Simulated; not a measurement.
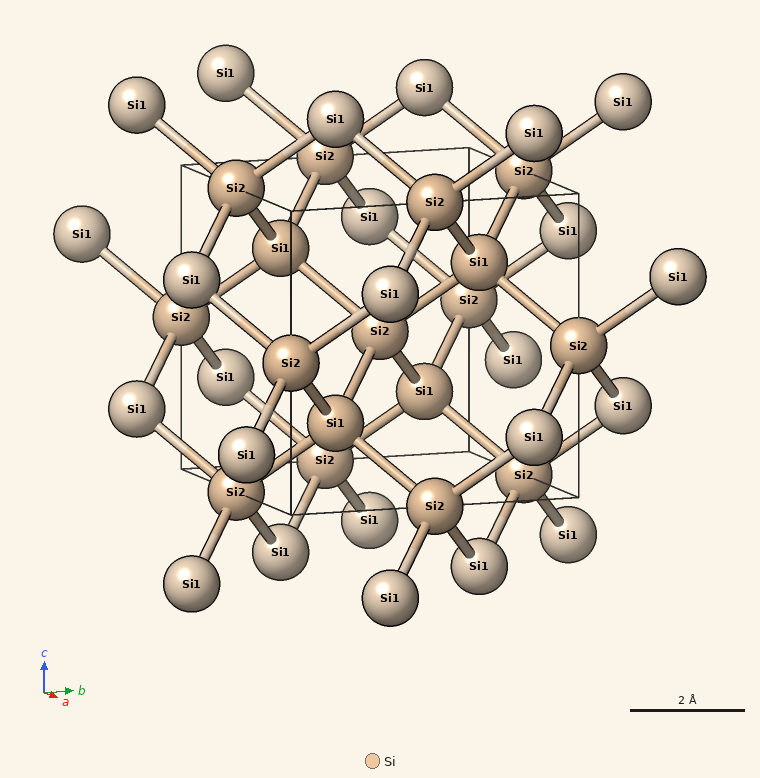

Fig. 1: The input geometry (ball-and-stick view of the cell 4 times as large as that of the calculation, set on its symmetry axes, seen slightly off an axis; neighbours outside the cell are drawn fainter; atoms are numbered from 1 in the order of the input). Near neighbours in the crystal (not all of them lie inside the picture): Si has 4 Si at 2.36 Å.

# Si: single-point calculation

The run: single-point calculation of Si (Fd-3m, 2 atoms in the cell). Method and program: DFT PBE, scalar-relativistic, plane waves, PAW, no spin polarisation.

The structure derives from a Materials Project entry. Figures and captions count atoms from 1; the log counts them from 0 in places.

## Input file
```yaml
crystal:
  lattice:
    - [0.0, 2.72185119, 2.72185119]
    - [2.72185119, 0.0, 2.72185119]
    - [2.72185119, 2.72185119, 0.0]
  atoms:
    - { symbol: Si, position: [0.75, 0.75, 0.75] }
    - { symbol: Si, position: [0.5, 0.5, 0.5] }
basis:
  ecutwfc: 420
kpoints:
  mp_grid: { grid: [6, 6, 6] }
hamiltonian:
  xc: pbe
scf:
  occupations: { method: gaussian, width: 0.1 }
output:
  forces: true
  stress: true
  eigenvalues: true
```

Hardware: 4 threads of AMD EPYC (Zen 3), 189 GiB of memory available, shared host.

Launch command:
```bash
dft run input.yaml --threads 4 --pin off --max-ram 8192MiB --backend cpu --events-out ev --progress --plain --runs-dir out
```

## Output
```
Engine: dft, x86_64-unknown-linux-gnu
Pseudopotentials: kind: paw
Pseudopotential: Si, paw, valence charge 4, recommended cutoff 420 eV (normal), Si.paw
Functional definition: PBE
  parameter kappa = 0.804
  parameter beta = 0.06672455060314922
  exchange = pbe_x(kappa = kappa, mu = beta*pi^2/3)
  correlation = pbe_c(beta = beta)
Crystal: 2 atoms, lattice volume = 40.330 Å³
Basis set: ecut = 420 eV, 749 PW (Γ), exchange–correlation on 54×54×54 points (8 copies of the dense FFT grid, shifted against one another)
Bands: 8, of which v1, the nominal top of the filled ones, is band 4 counted from 1 (3 counted from 0)
Symmetry: 48 space group operations
Space group: Fd-3m (ITA 227), of the structure as read, at distance tolerance 3.4e-5 Å
k-points: 16 of 216
Non-local potential: Si, projectors of the file, l = 0: 2, l = 1: 2, l = 2: 2
PAW form: soft (Blöchl's): semilocal exchange-correlation on the pseudo side does not see the compensation charge
PAW one-centre angular grid: Si, 110 points (default); XC on 64 Gauss nodes
Initial density: superposition of atomic densities (neutral atoms: chi_scale 0, normalization atom), corrected by the library's trained network
Initial wavefunctions: pseudopotential atomic-orbital guess
Functional: x = pbe(κ = 0.804, μ = 0.2195149727645171), c = pbe(β = 0.06672455060314922)
SCF iter   1: F=—  HF=-1271.593691 eV  |F-HF|=—  |Δ(HF+E_count)|=         —  Δρ=8.96e-4  dr2=1.62e-4  ethr=1.77e-3  ⟨swp⟩=5.5  Hψ=1098  notcnv=0
preconditioner: auto → none  [insulator: Δε(μ)=0.723 eV  Ē_g=9.446 eV  σ=0.100 eV  W_gap=1.00  n_scr=8 (ndim 8)  ℏωp=16.5 eV  f_vac=0.000  D(μ)=0.00/eV (n_scr^D=0)  ε∞_Penn≈4.1]
SCF iter   2: F=—  HF=-1271.594006 eV  |F-HF|=—  |Δ(HF+E_count)|=   3.15e-4  Δρ=3.99e-4  dr2=3.19e-5  ethr=2.03e-6  ⟨swp⟩=2.2  Hψ=320  notcnv=0
SCF iter   3: F=—  HF=-1271.594044 eV  |F-HF|=—  |Δ(HF+E_count)|=   3.80e-5  Δρ=7.63e-5  dr2=1.72e-6  ethr=3.98e-7  ⟨swp⟩=2.1  Hψ=189  notcnv=0
SCF iter   4: F=—  HF=-1271.594045 eV  |F-HF|=—  |Δ(HF+E_count)|=   3.59e-7  Δρ=3.28e-5  dr2=3.22e-7  ethr=2.15e-8  ⟨swp⟩=1.0  Hψ=128  notcnv=0
iter 5 did not close the SCF: its close was put off for the readings that it lacked (scf_convergence_deferred on its scf_iter line)
SCF iter   5: F=-1271.594045 eV  HF=-1271.594045 eV  |F-HF|=7.01e-10  |Δ(HF+E_count)|=   8.94e-8  Δρ=1.17e-6  dr2=3.10e-10  ethr=4.02e-9  ⟨swp⟩=2.4  Hψ=196  notcnv=0
SCF iter   6: F=-1271.594045 eV  HF=-1271.594045 eV  |F-HF|=2.50e-12  |Δ(HF+E_count)|=   1.05e-9  Δρ=7.87e-8  dr2=1.43e-12  ethr=3.87e-12  ⟨swp⟩=1.0  Hψ=384  notcnv=0
SCF 1 converged in 6 iterations: F = -1271.594045 eV  dr2 = 1.43e-12
  greatest PAW one-centre occupation: 0.632 electrons in one spin orbital (limit 2), on the Si atom at site 1 (counted from 0), in its partial waves of l = 0
```

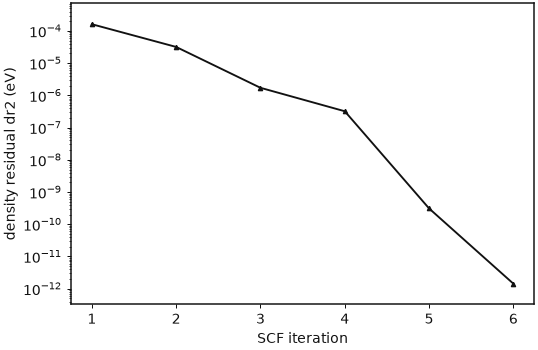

Fig. 2: Convergence of the self-consistent field: density residual dr2 against the SCF iteration. The residual falls at every step.

```
SCF converged after 6 iterations
Free energy (F): -1271.594045 eV
Harris-Foulkes:  -1271.594045 eV  (|F-HF|=2.50e-12)
Internal energy: -1271.594045 eV  (E = F + TS)
E sigma→0 (E₀):  -1271.594045 eV
Fermi energy:    6.515569 eV
--- Per-component energies (eV) ---
  E_band       = 8.967042
  E_kinetic    = 80.715014
  E_local      = -55.345529  (includes V_loc(G=0)·N_el)
  E_nonlocal   = 51.908520
  E_hartree    = 15.060539
  E_xc         = -110.337584
  E_vxc        = -93.440099  (∫ρ·V_xc dr)
  E_paw        = -1025.609057  (= ΣΔE_a)
  E_vpaw       = -4.991959  (= ΣTr[D̂ρ^β])
  E_aug_tail   = 0.000012  (compensation charges beyond the density's cutoff)
  E_ewald      = -227.985960
  E_smearing   = -0.000000  (= −TS)
  E_closure    = 0.000000  (closes the sum)
  Σ components = -1271.594045   (vs F -1271.594045, Δ=0.00e0)
--- Forces (eV/Å), atoms counted from 1 ---
  atom   1  Si    -0.00000000    -0.00000000    -0.00000000
  atom   2  Si    -0.00000000     0.00000000    -0.00000000
  max |Σ_I F_I| component: 3.70e-17 eV/Å
--- Stress (GPa, compression-positive) ---
        1.405458      -0.000000      -0.000000
       -0.000000       1.405458       0.000000
        0.000000      -0.000000       1.405458
  P = ⅓ Tr σ = 1.4055 GPa (14.055 kbar)
--- Band table (eV; the first three rows and the last of 16) ---
  k-point 0: bands = ["-5.7515", "6.1624", "6.1624", "6.1624", "8.7170", "8.7170", "8.7170", "9.4446"]
  k-point 1: bands = ["-5.3924", "3.7862", "5.7145", "5.7145", "8.4864", "9.3608", "9.3608", "11.5520"]
  k-point 2: bands = ["-4.3836", "0.8487", "5.1669", "5.1669", "7.8969", "9.6623", "9.6623", "13.9963"]
  k-point 15: bands = ["-1.5149", "-1.5149", "2.5448", "2.5448", "8.9080", "8.9080", "12.8946", "12.8946"]
```

## Key numbers

- outcome: converged
- space group (tolerance 0.01 Å): Fd-3m (227)
- electrons treated: 8
- free energy: −1271.5940 eV
- Fermi energy: 6.516 eV
- gap on the k-point mesh: 0.72 eV
- pressure: 1.41 GPa
- largest force (length of the vector): under 0.001 eV/Å
- wall time: 0.65 s (CPU time 1.3 s)
- peak memory: 0.29 GiB
